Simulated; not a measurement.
**LiC− (triplet): from Hartree-Fock to the top rungs at distance C1–Li2 = 2.774 Å, 6-31++G****

Aim: climb from Hartree-Fock through coupled cluster and multireference methods for LiC− (triplet) at one geometry and basis, and see what each rung misses.

Program: an electronic-structure code, Gaussian basis. Level of theory: 6-31++G**, core rule «outside noble gas», up to 2 orbitals frozen. These are calculated values, not measurements.

Plan: UHF; CCSD(T) on ROHF; CCSD(T) on UHF; BCCD(T) on ROHF; CISD as a restricted active space (open shells left free, so some higher excitations enter); CCSDT(Q) on ROHF; CCSDT(Q) on UHF; CASSCF and MRCISD+Q, 4 electrons in 4 orbitals; CASSCF and NEVPT2, 4 electrons in 4 orbitals; Full CI.

48 further runs of the same task are left out: 34 for a known fault of the program, 12 that didn't finish, 2 set aside as unsound or not needed. Runs told in other sessions of the task aren't counted.

**1. The system**

The geometry derives from a PBE0/def2-TZVPD stationary point (not a proven minimum). One bond is set to the value named and the two fragments are kept rigid.

2 atoms, charge -1, spin multiplicity 3.

Atoms are counted from 1 here; the program's logs count them from 0.

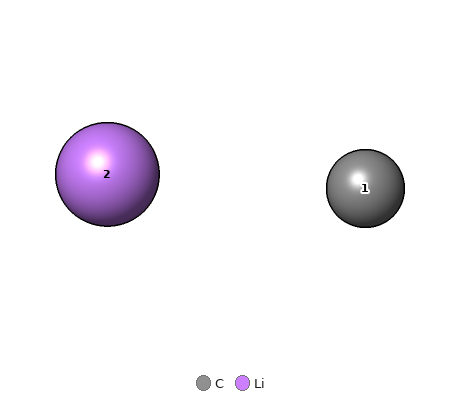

The structure; carbon grey, lithium purple; atoms are numbered from 1 in the order of the file.

In the tables R marks a restricted open-shell determinant and U an unrestricted one; 'pair' is the active space of 4 electrons in 4 orbitals; energies count from the table's Hartree-Fock row.

**2. UHF**

in.yaml reads:

```yaml
crystal:
  periodic: [false, false, false]
  atoms:
    - {symbol: C, position_ang: [0.000000, 0.000000, 0.000000]}
    - {symbol: Li, position_ang: [0.000000, 0.000000, 2.774000]}
basis:
  gaussian: {orbitals: "6-31++G**"}
total_charge: -1
magnetization: {spin_polarized: true, initial_magnetization: 2}
hamiltonian: {xc: hf}
output: {orbitals: {seedname: orbitals}}
```

The run is started by

```
$ dft run in.yaml --threads 1 --pin off --events-out ev --progress --plain --max-ram 2393MiB
```

Log:

```text
Functional definition: HF
  name "HF"
  cite "Fock, Z. Phys. 61, 126 (1930) doi:10.1007/BF01340294"
  parent pbe
  exchange = exact_x
  correlation = 0
383 factors; their error is unknown
mean field evaluation 1: about -1217.0756 eV, gradient 2.6e1 eV
mean field evaluation 2: about -1213.0555 eV, gradient 4.0e1 eV
mean field evaluation 4: about -1227.6674 eV, gradient 3.4e0 eV
mean field evaluation 8: about -1229.3325 eV, gradient 6.0e-1 eV
mean field evaluation 16: about -1229.3570 eV, gradient 6.6e-6 eV
mean field evaluation 32: about -1229.3570 eV, gradient 2.4e-5 eV
mean field evaluation 64: about -1226.7989 eV, gradient 6.1e0 eV
mean field evaluation 96: about -1226.6124 eV, gradient 6.5e-1 eV
mean field evaluation 128: about -1225.1020 eV, gradient 4.5e0 eV
mean field evaluation 160: about -1227.9864 eV, gradient 3.8e-1 eV
mean field evaluation 192: about -1229.2170 eV, gradient 1.3e0 eV
mean field -1229.35699045 eV, -45.1780361110 hartree, gradient 6.4e-6 eV, S^2 2.983038; 4 other end points of the search recorded, 0 dependent functions left out
reference -1229.35699045 eV, -45.1780361110 hartree; 6, 4 occupied and 32, 34 virtual orbitals, 383 factors
Total energy: -1229.35699045 eV, -45.1780361110 hartree
```

Wall time 0.42 s (1 thread of Arm Neoverse V1, shared host).

From the report: ⟨S²⟩ of the determinant 2.983 (pure triplet: 2.00). The determinant of HF (⟨S²⟩ 2.98) is far from a pure spin state, so its energy mixes those of several spin states; that is harmless only where they are near-degenerate.

**3. CCSD(T) on ROHF**

Edit in.yaml of step 2 so:

```diff
@@ -8,4 +8,3 @@
 total_charge: -1
-magnetization: {spin_polarized: true, initial_magnetization: 2}
-hamiltonian: {xc: hf}
-output: {orbitals: {seedname: orbitals}}
+magnetization: {spin_polarized: false, initial_magnetization: 2}
+correlation: {method: ccsd_t, electrons: outside_noble_gas}
```

Launched as before.

Log, shortened:

```text
Functional definition: HF
  name "HF"
  cite "Fock, Z. Phys. 61, 126 (1930) doi:10.1007/BF01340294"
  parent pbe
[...]
350 factors; integrals over basis functions are off by at most 6.2e-4 eV
[...]
mean field -1227.55205168 eV, -45.1117058346 hartree, gradient 1.6e-6 eV, S^2 2.000000; 19 other end points of the search recorded, 0 dependent functions left out
[...]
determinant -1227.55205168 eV, -45.1117058346 hartree, with singles and doubles -1231.47606670 eV, -45.2559107267 hartree
determinant -1227.32780545 eV, -45.1034649377 hartree, with singles and doubles -1230.45703252 eV, -45.2184619112 hartree
determinant -1226.85871121 eV, -45.0862260422 hartree, with singles and doubles -1229.94396826 eV, -45.1996071476 hartree
determinant -1226.53281195 eV, -45.0742494655 hartree, with singles and doubles -1229.71497276 eV, -45.1911917183 hartree
[...]
determinant -1226.59852896 eV, -45.0766645209 hartree, with singles and doubles -1231.31037465 eV, -45.2498216564 hartree
determinant -1226.59852896 eV, -45.0766645209 hartree, with singles and doubles -1231.75485580 eV, -45.2661560371 hartree
determinant -1227.55205168 eV, -45.1117058346 hartree, with singles and doubles -1231.76455653 eV, -45.2665125326 hartree
unrestricted determinant -1229.35704295 eV, -45.1780380402 hartree, S^2 2.9830
2 core orbitals not correlated: weight in the atoms' cores, before any rotation towards them, 1.000 or more for the frozen orbitals, at most 0.000 for the correlated occupied ones
reference -1227.55205168 eV, -45.1117058346 hartree; 4, 2 occupied and 32, 34 virtual orbitals, 350 factors
second order -2.53649935 eV of doubles, -0.10101207 eV of singles
cycle   1  -4.21250184 eV  change    3.0e-6 eV  update   4.5e-6
perturbative correction -0.08910475 eV, -0.0032745393 hartree
Total energy: -1231.85365827 eV, -45.2697869612 hartree
```

Run time: 4.6 s. Hardware: 1 thread of Arm Neoverse V1, shared host.

From the report: correlation -4.3016 eV; T1 0.338; largest double amplitude 0.10.

**4. CCSD(T) on UHF**

Edit in.yaml of step 3 so:

```diff
@@ -8,3 +8,3 @@
 total_charge: -1
-magnetization: {spin_polarized: false, initial_magnetization: 2}
+magnetization: {spin_polarized: true, initial_magnetization: 2}
 correlation: {method: ccsd_t, electrons: outside_noble_gas}
```

Launched as before.

Log, shortened:

```text
Functional definition: HF
  name "HF"
  cite "Fock, Z. Phys. 61, 126 (1930) doi:10.1007/BF01340294"
  parent pbe
[...]
350 factors; integrals over basis functions are off by at most 6.2e-4 eV
[...]
mean field -1229.35704295 eV, -45.1780380402 hartree, gradient 1.4e-6 eV, S^2 2.983038; 10 other end points of the search recorded, 0 dependent functions left out
determinant -1229.35704295 eV, -45.1780380402 hartree, with singles and doubles -1231.77616855 eV, -45.2669392662 hartree
determinant -1228.38602983 eV, -45.1423539664 hartree, with singles and doubles -1231.03815961 eV, -45.2398179380 hartree
determinant -1228.23710348 eV, -45.1368810239 hartree, with singles and doubles -1230.89413126 eV, -45.2345249937 hartree
determinant -1228.08804584 eV, -45.1314032567 hartree, with singles and doubles -1230.54501384 eV, -45.2216951651 hartree
determinant -1227.99990706 eV, -45.1281642164 hartree, with singles and doubles -1230.44261331 eV, -45.2179320151 hartree
determinant -1227.52502355 eV, -45.1107125691 hartree, with singles and doubles -1230.49070312 eV, -45.2196992833 hartree
determinant -1227.64979221 eV, -45.1152977326 hartree, with singles and doubles -1231.27140475 eV, -45.2483895387 hartree
2 core orbitals not correlated: weight in the atoms' cores, before any rotation towards them, 1.000 or more for the frozen orbitals, at most 0.000 for the correlated occupied ones
reference -1229.35704295 eV, -45.1780380402 hartree; 4, 2 occupied and 32, 34 virtual orbitals, 350 factors
second order -2.00158815 eV of doubles, -0.00000000 eV of singles
cycle   1  -2.43374178 eV  change   -1.3e-1 eV  update   2.0e-2
[...]
cycle  18  -2.45366350 eV  change    1.1e-6 eV  update   6.4e-6
perturbative correction -0.07609308 eV, -0.0027963692 hartree
Total energy: -1231.88679953 eV, -45.2710048797 hartree
```

Wall time 1.8 s (1 thread of Arm Neoverse V1, shared host).

From the report: ⟨S²⟩ of the determinant 2.983 (pure triplet: 2.00); correlation -2.5298 eV; T1 0.028; largest double amplitude 0.03. The determinant of CCSD(T) (⟨S²⟩ 2.98) is far from a pure spin state, so its energy mixes those of several spin states; high orders of coupled cluster remove much of that, low ones don't.

**5. BCCD(T) on ROHF**

Edit in.yaml of step 4 so:

```diff
@@ -8,3 +8,3 @@
 total_charge: -1
-magnetization: {spin_polarized: true, initial_magnetization: 2}
-correlation: {method: ccsd_t, electrons: outside_noble_gas}
+magnetization: {spin_polarized: false, initial_magnetization: 2}
+correlation: {method: bccd_t, electrons: outside_noble_gas}
```

Launched as before.

Log, shortened:

```text
Functional definition: HF
  name "HF"
  cite "Fock, Z. Phys. 61, 126 (1930) doi:10.1007/BF01340294"
  parent pbe
[...]
350 factors; integrals over basis functions are off by at most 6.2e-4 eV
[...]
mean field -1227.55205168 eV, -45.1117058346 hartree, gradient 1.6e-6 eV, S^2 2.000000; 19 other end points of the search recorded, 0 dependent functions left out
[...]
determinant -1227.55205168 eV, -45.1117058346 hartree, with singles and doubles -1231.47606670 eV, -45.2559107267 hartree
determinant -1227.32780545 eV, -45.1034649377 hartree, with singles and doubles -1230.45703252 eV, -45.2184619112 hartree
determinant -1226.85871121 eV, -45.0862260422 hartree, with singles and doubles -1229.94396826 eV, -45.1996071476 hartree
determinant -1226.53281195 eV, -45.0742494655 hartree, with singles and doubles -1229.71497276 eV, -45.1911917183 hartree
[...]
determinant -1226.59852896 eV, -45.0766645209 hartree, with singles and doubles -1231.31037465 eV, -45.2498216564 hartree
determinant -1226.59852896 eV, -45.0766645209 hartree, with singles and doubles -1231.75485580 eV, -45.2661560371 hartree
determinant -1227.55205168 eV, -45.1117058346 hartree, with singles and doubles -1231.76455653 eV, -45.2665125326 hartree
unrestricted determinant -1229.35704295 eV, -45.1780380402 hartree, S^2 2.9830
2 core orbitals not correlated: weight in the atoms' cores, before any rotation towards them, 1.000 or more for the frozen orbitals, at most 0.000 for the correlated occupied ones
reference -1227.55205168 eV, -45.1117058346 hartree; 4, 2 occupied and 32, 34 virtual orbitals, 350 factors
second order -2.53649935 eV of doubles, -0.10101207 eV of singles
cycle   1  -4.10208528 eV  change    1.1e-1 eV  update   2.4e-1
[...]
cycle  22  -4.24999258 eV  change    2.1e-6 eV  update   6.8e-6
perturbative correction -0.08171459 eV, -0.0030029556 hartree
Total energy: -1231.88375885 eV, -45.2708931369 hartree
```

Run time: 4.9 s. Hardware: 1 thread of Arm Neoverse V1, shared host.

From the report: correlation -4.3317 eV; largest double amplitude 0.03.

**6. CISD as a restricted active space (open shells left free, so some higher excitations enter)**

Edit in.yaml of step 5 so:

```diff
@@ -9,2 +9,2 @@
 magnetization: {spin_polarized: false, initial_magnetization: 2}
-correlation: {method: bccd_t, electrons: outside_noble_gas}
+correlation: {active_space: {ras: {orbitals: [2, 2, 32], electrons: 6, max_holes: 2, max_particles: 2}, fixed_orbitals: true}}
```

The command is unchanged.

Log, shortened:

```text
Functional definition: HF
  name "HF"
  cite "Fock, Z. Phys. 61, 126 (1930) doi:10.1007/BF01340294"
  parent pbe
[...]
350 factors; integrals over basis functions are off by at most 6.2e-4 eV
[...]
mean field -1227.55205168 eV, -45.1117058346 hartree, gradient 1.6e-6 eV, S^2 2.000000; 11 other end points of the search recorded, 0 dependent functions left out
reference -1227.55205168 eV, -45.1117058346 hartree; 6, 4 occupied and 32, 34 virtual orbitals, 350 factors
state -1231.08150063 eV, -45.2414106911 hartree
Total energy: -1231.08150063 eV, -45.2414106911 hartree
```

It took 1.4 s on 1 thread of Arm Neoverse V1, shared host.

From the report: 10,720 determinants.

**7. CCSDT(Q) on ROHF**

Edit in.yaml of step 6 so:

```diff
@@ -9,2 +9,2 @@
 magnetization: {spin_polarized: false, initial_magnetization: 2}
-correlation: {active_space: {ras: {orbitals: [2, 2, 32], electrons: 6, max_holes: 2, max_particles: 2}, fixed_orbitals: true}}
+correlation: {method: ccsdt_q, electrons: outside_noble_gas}
```

Launched as before.

Log, shortened:

```text
Functional definition: HF
  name "HF"
  cite "Fock, Z. Phys. 61, 126 (1930) doi:10.1007/BF01340294"
  parent pbe
[...]
605 factors; integrals over basis functions are off by at most 1.1e-7 eV
[...]
mean field -1227.55205155 eV, -45.1117058299 hartree, gradient 2.4e-6 eV, S^2 2.000000; 19 other end points of the search recorded, 0 dependent functions left out
[...]
determinant -1227.55205155 eV, -45.1117058299 hartree, with singles and doubles -1231.47607924 eV, -45.2559111877 hartree
determinant -1227.32780964 eV, -45.1034650918 hartree, with singles and doubles -1230.45705754 eV, -45.2184628309 hartree
determinant -1226.85871543 eV, -45.0862261972 hartree, with singles and doubles -1229.94399143 eV, -45.1996079992 hartree
determinant -1226.53281872 eV, -45.0742497141 hartree, with singles and doubles -1229.71499390 eV, -45.1911924949 hartree
[...]
determinant -1226.59853492 eV, -45.0766647400 hartree, with singles and doubles -1231.31039593 eV, -45.2498224381 hartree
determinant -1226.59853492 eV, -45.0766647400 hartree, with singles and doubles -1231.75487878 eV, -45.2661568818 hartree
determinant -1227.55205155 eV, -45.1117058299 hartree, with singles and doubles -1231.76457533 eV, -45.2665132233 hartree
unrestricted determinant -1229.35705063 eV, -45.1780383226 hartree, S^2 2.9830
2 core orbitals not correlated: weight in the atoms' cores, before any rotation towards them, 1.000 or more for the frozen orbitals, at most 0.000 for the correlated occupied ones
reference -1227.55205155 eV, -45.1117058299 hartree; 4, 2 occupied and 32, 34 virtual orbitals, 605 factors
second order -2.53653837 eV of doubles, -0.10101231 eV of singles
cycle   1  -3.07201473 eV  change   -4.3e-1 eV  update   2.2e-1
[...]
cycle  49  -4.35397163 eV  change   -9.2e-8 eV  update   3.0e-7
perturbative correction -0.02015255 eV, -0.0007405927 hartree
Total energy: -1231.92617574 eV, -45.2724519289 hartree
```

It took 16 s on 1 thread of Arm Neoverse V1, shared host.

From the report: correlation -4.3741 eV; T1 0.259; largest double amplitude 0.28.

(Continued in part 2 of 2.)
